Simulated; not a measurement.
**Run report: LaOF, single-point calculation**

The run: single-point calculation of LaOF (R-3m, 6 atoms in the cell). Method and program: DFT, PBE, plane waves, PAW, no spin polarisation.

The structure derives from an entry of the Crystallography Open Database. The geometry comes from this level: r2SCAN (a point of a series of volumes). It belongs to a series of runs on one base structure; here: volume +8%. Figures and captions count atoms from 1; the log counts them from 0 in places.

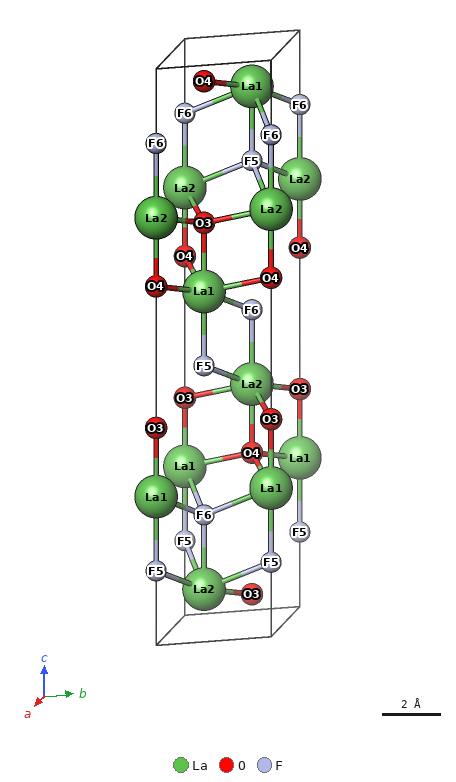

**Figure 1.** The input geometry (ball-and-stick view of the cell 3 times as large as that of the calculation, set on its symmetry axes, seen slightly off an axis; atoms are numbered from 1 in the order of the input). An atom can appear more than once, as a periodic image.

**Input file**
```yaml
crystal:
  lattice:
    - [2.0773829593, 1.1993776108, 6.9132959955]
    - [-2.0773829593, 1.1993776108, 6.9132959955]
    - [0.0, -2.3987552215, 6.9132959955]
  atoms:
    - { symbol: La, position: [0.258136129, 0.258136129, 0.258136129] }
    - { symbol: La, position: [0.741863871, 0.741863871, 0.741863871] }
    - { symbol: O, position: [0.3772436609, 0.3772436609, 0.3772436609] }
    - { symbol: O, position: [0.6227563391, 0.6227563391, 0.6227563391] }
    - { symbol: F, position: [0.1293245081, 0.1293245081, 0.1293245081] }
    - { symbol: F, position: [0.8706754919, 0.8706754919, 0.8706754919] }
kpoints:
  mp_grid: { grid: [4, 4, 4] }
hamiltonian:
  xc: pbe
scf:
  occupations: { method: fermi_dirac, width: 0.02 }
  n_extra_bands: 5
output:
  forces: true
  stress: true
  eigenvalues: true
basis:
  ecutwfc: 260
```

Launched with:
```bash
dft run input.yaml --threads 2 --pin off --max-ram 3686MiB --backend cpu --events-out ev --progress --plain --runs-dir out
```

**Output**
```
Warning: basis.ecutwfc = 260 eV is below the records' recommended 420 eV, and the density's cutoff is lower with it unless basis.ecutrho_ratio is high enough to keep the records' density cutoff: compare with a run at a higher cutoff
basis.fft_grid_basis auto: the FFT boxes are laid along the combinations [[1, 0, -1], [0, 1, -1], [0, 0, 1]] of the cell's own vectors, 4.155, 4.155 and 7.318 Å long. The dense box has 24×24×40 points. Along the cell's own vectors, as sized, it would have 40×40×40, 2.78 times as many. Of the 12 symmetry operations that the crystal satisfies within crystal.symmetry.tolerance (time reversal apart; of a slab, those that keep its plane) the dense box along the cell's own vectors carries 12, and the one as laid loses 8 of those. basis.fft_grid_basis: typed keeps the cell's own vectors: state it where this run's energies or levels are differenced outside the engine with another run's, or held beside a run that keeps those vectors.
scf.n_extra_bands = 5 over 24 filled bands (N_el = 48.0): the run solves 29 bands
Engine: dft, aarch64-unknown-linux-gnu
Pseudopotentials: kind: paw
Pseudopotential: La, paw, valence charge 11, recommended cutoff 420 eV (normal), La.paw
Pseudopotential: O, paw, valence charge 6, recommended cutoff 420 eV (normal), O.paw
Pseudopotential: F, paw, valence charge 7, recommended cutoff 420 eV (normal), F.paw
Functional definition: PBE
  parameter kappa = 0.804
  parameter beta = 0.06672455060314922
  exchange = pbe_x(kappa = kappa, mu = beta*pi^2/3)
  correlation = pbe_c(beta = beta)
Crystal: 6 atoms, lattice volume = 103.350 Å³
Basis set: ecut = 260 eV, 1021 PW (Γ), FFT grids on a1−a3, a2−a3, a3, exchange–correlation on 48×48×80 points (8 copies of the dense FFT grid, shifted against one another)
Bands: 29, of which v1, the nominal top of the filled ones, is band 24 counted from 1 (23 counted from 0)
Symmetry: 12 space group operations
Space group: R-3m (ITA 166), of the structure as read, at distance tolerance 4.7e-5 Å
k-points: 13 of 64
Non-local potential: La, projectors of the file, l = 0: 3, l = 1: 2, l = 2: 2, l = 3: 3
Non-local potential: O, projectors of the file, l = 0: 2, l = 1: 2, l = 2: 1
Non-local potential: F, projectors of the file, l = 0: 2, l = 1: 2, l = 2: 1
PAW form: soft (Blöchl's): semilocal exchange-correlation on the pseudo side does not see the compensation charge
PAW one-centre angular grid: La, 590 points (default); XC on 64 Gauss nodes
PAW one-centre angular grid: O, 110 points (default); XC on 64 Gauss nodes
PAW one-centre angular grid: F, 110 points (default); XC on 64 Gauss nodes
Initial density: superposition of atomic densities (neutral atoms: chi_scale 0, normalization atom), corrected by the library's trained network
Initial wavefunctions: pseudopotential atomic-orbital guess
Functional: x = pbe(κ = 0.804, μ = 0.2195149727645171), c = pbe(β = 0.06672455060314922)
SCF iter   1: F=—  HF=-15256.914209 eV  |F-HF|=—  |Δ(HF+E_count)|=         —  Δρ=5.18e-2  dr2=8.48e-1  ethr=1.77e-3  ⟨swp⟩=6.3  Hψ=1688  notcnv=0
preconditioner: auto → Resta (q_TF=auto, 2.401 Å⁻¹)  ε∞=4.5  [insulator: Δε(μ)=4.205 eV  Ē_g=12.899 eV  σ=0.020 eV  W_gap=1.00  n_scr=28 (ndim 8)  ℏωp=24.2 eV  f_vac=0.079  D(μ)=0.00/eV (n_scr^D=0)  ε∞_Penn≈4.5]
SCF iter   2: F=—  HF=-15256.716976 eV  |F-HF|=—  |Δ(HF+E_count)|=   1.97e-1  Δρ=1.66e-2  dr2=1.42e-1  ethr=1.77e-3  ⟨swp⟩=3.1  Hψ=823  notcnv=0  defer=4
SCF iter   3: F=—  HF=-15256.709421 eV  |F-HF|=—  |Δ(HF+E_count)|=   7.55e-3  Δρ=9.53e-3  dr2=2.04e-2  ethr=2.95e-4  ⟨swp⟩=3.4  Hψ=586  notcnv=0  defer=13
SCF iter   4: F=—  HF=-15256.714062 eV  |F-HF|=—  |Δ(HF+E_count)|=   4.64e-3  Δρ=3.26e-3  dr2=6.76e-3  ethr=4.24e-5  ⟨swp⟩=2.8  Hψ=679  notcnv=0  defer=13
SCF iter   5: F=—  HF=-15256.712798 eV  |F-HF|=—  |Δ(HF+E_count)|=   1.26e-3  Δρ=2.69e-4  dr2=4.16e-5  ethr=1.41e-5  ⟨swp⟩=2.5  Hψ=548  notcnv=0  defer=13
SCF iter   6: F=—  HF=-15256.712383 eV  |F-HF|=—  |Δ(HF+E_count)|=   4.14e-4  Δρ=6.28e-5  dr2=2.55e-6  ethr=8.66e-8  ⟨swp⟩=2.1  Hψ=705  notcnv=0  defer=13
SCF iter   7: F=—  HF=-15256.712385 eV  |F-HF|=—  |Δ(HF+E_count)|=   1.24e-6  Δρ=1.32e-5  dr2=3.25e-7  ethr=5.31e-9  ⟨swp⟩=2.0  Hψ=514  notcnv=0  defer=13
SCF iter   8: F=-15256.712385 eV  HF=-15256.712385 eV  |F-HF|=4.58e-8  |Δ(HF+E_count)|=   4.35e-7  Δρ=3.51e-6  dr2=2.81e-8  ethr=2.08e-10  ⟨swp⟩=13.2  Hψ=1845  notcnv=0
SCF 1 converged in 8 iterations: F = -15256.712385 eV  dr2 = 2.81e-8
  greatest PAW one-centre occupation: 0.976 electrons in one spin orbital (limit 2), on the La atom at site 1 (counted from 0), in its partial waves of l = 0
SCF converged after 8 iterations
Free energy (F): -15256.712385 eV
Harris-Foulkes:  -15256.712385 eV  (|F-HF|=4.58e-8)
Internal energy: -15256.712385 eV  (E = F + TS)
E sigma→0 (E₀):  -15256.712385 eV
Fermi energy:    9.439709 eV
--- Per-component energies (eV) ---
  E_band       = -135.710151
  E_kinetic    = 1176.786093
  E_local      = -2536.519224  (includes V_loc(G=0)·N_el)
  E_nonlocal   = 401.334533
  E_hartree    = 922.102025
  E_xc         = -596.346036
  E_vxc        = -701.290432  (∫ρ·V_xc dr)
  E_paw        = -11539.385341  (= ΣΔE_a)
  E_vpaw       = -320.269234  (= ΣTr[D̂ρ^β])
  E_aug_tail   = 0.046137  (compensation charges beyond the density's cutoff)
  E_ewald      = -3084.730572
  E_smearing   = -0.000000  (= −TS)
  E_closure    = -0.000000  (closes the sum)
  Σ components = -15256.712385   (vs F -15256.712385, Δ=0.00e0)
--- Forces (eV/Å), atoms counted from 1 ---
  atom   1  La     0.00000000     0.00000000     0.34521800
  atom   2  La     0.00000000    -0.00000000    -0.34521800
  atom   3  O      0.00000000    -0.00000000    -0.01362402
  atom   4  O      0.00000000     0.00000000     0.01362402
  atom   5  F      0.00000000     0.00000000     0.00169860
  atom   6  F     -0.00000000    -0.00000000    -0.00169860
  max |Σ_I F_I| component: 1.52e-18 eV/Å
--- Stress (GPa, compression-positive) ---
       -7.087553       0.000000       0.000000
        0.000000      -7.087553       0.000000
        0.000000       0.000000      -6.334404
  P = ⅓ Tr σ = -6.8365 GPa (-68.365 kbar)
--- Band table (eV; the first three rows and the last of 13) ---
  k-point 0: bands = ["-22.8462", "-22.7272", "-14.9802", "-14.6908", "-9.0140", "-8.0764", "-6.3603", "-6.3603", "-6.2182", "-6.2182", "-6.1882", "-5.4459", "3.1029", "3.2216", "3.2216", "3.8756", "3.8756", "4.1360", "6.0958", "6.0995", "6.0995", "6.2915", "6.2915", "7.0089", "11.6739", "12.1338", "12.1338", "12.2454", "12.2660"]
  k-point 1: bands = ["-22.7911", "-22.7061", "-14.9707", "-14.7559", "-9.2195", "-8.6914", "-6.4380", "-6.3342", "-6.3045", "-6.2033", "-5.7458", "-5.2189", "3.3261", "3.4315", "3.5536", "4.0377", "4.1186", "4.1413", "5.7913", "6.0952", "6.2705", "6.4319", "6.6514", "7.0131", "11.7683", "12.1281", "12.1667", "12.1812", "12.2285"]
  k-point 2: bands = ["-22.7189", "-22.7019", "-14.9420", "-14.8488", "-9.3358", "-9.1875", "-6.5112", "-6.4408", "-6.3886", "-6.2078", "-5.3335", "-5.0153", "3.4351", "3.6018", "3.6540", "4.0960", "4.2038", "4.3912", "5.9014", "6.2057", "6.2286", "6.8155", "7.0023", "7.0603", "11.7229", "12.0471", "12.1150", "12.1830", "12.2215"]
  k-point 12: bands = ["-22.8118", "-22.7593", "-14.9816", "-14.6690", "-9.0282", "-8.0751", "-6.3312", "-6.3312", "-6.2457", "-6.2457", "-6.0877", "-5.5475", "3.4177", "3.4763", "3.4763", "3.7573", "3.7573", "4.1463", "5.8532", "6.0622", "6.0622", "6.2700", "6.2700", "6.8610", "11.8816", "12.1874", "12.1874", "12.2542", "12.2542"]
```

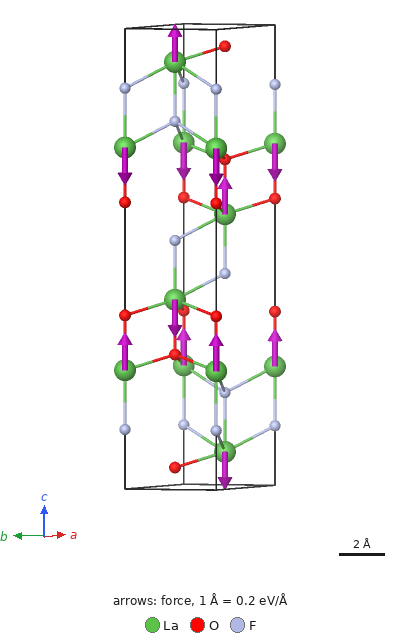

**Figure 2.** Forces on the atoms as pink arrows (ball-and-stick view of the cell 3 times as large as that of the calculation, set on its symmetry axes, seen at an oblique angle); the smallest are left out. The largest act on La1, La2 (0.35 eV/Å). Atoms are counted from 1 in the order of the input and aren't labelled in the picture. The geometry is not a stationary point of this energy.

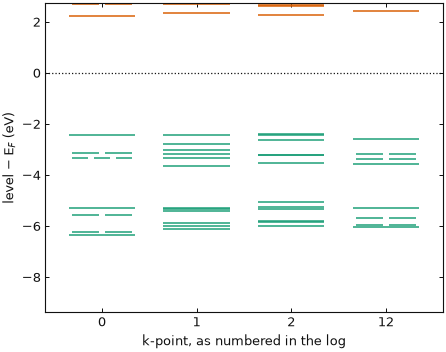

**Figure 3.** Kohn–Sham levels near the Fermi level (dotted) at the few k-points that the log prints; levels within 0.02 eV of each other stand side by side. Among these points the highest filled and lowest empty levels are 4.61 eV apart; the gap on the full mesh, 4.39 eV, has an edge at a point that isn't printed.

**Summary**

```json
{"quantity": "outcome", "value": "converged"}
{"quantity": "space group (tolerance 0.01 Å)", "value": "R-3m (166)"}
{"quantity": "electrons treated", "value": "48"}
{"quantity": "free energy", "value": "−15256.7124 eV"}
{"quantity": "Fermi energy", "value": "9.440 eV"}
{"quantity": "gap on the k-point mesh", "value": "4.39 eV"}
{"quantity": "pressure", "value": "−6.84 GPa"}
{"quantity": "largest force (length of the vector)", "value": "0.345 eV/Å"}
{"quantity": "hardware", "value": "2 threads of Arm Neoverse V2, 24 GiB of memory available, shared host"}
{"quantity": "wall time", "value": "0.86 s (CPU time 1.6 s)"}
{"quantity": "peak memory", "value": "0.32 GiB"}
```

**Remarks**

Warnings of the run: the cutoff is below the recommended one.
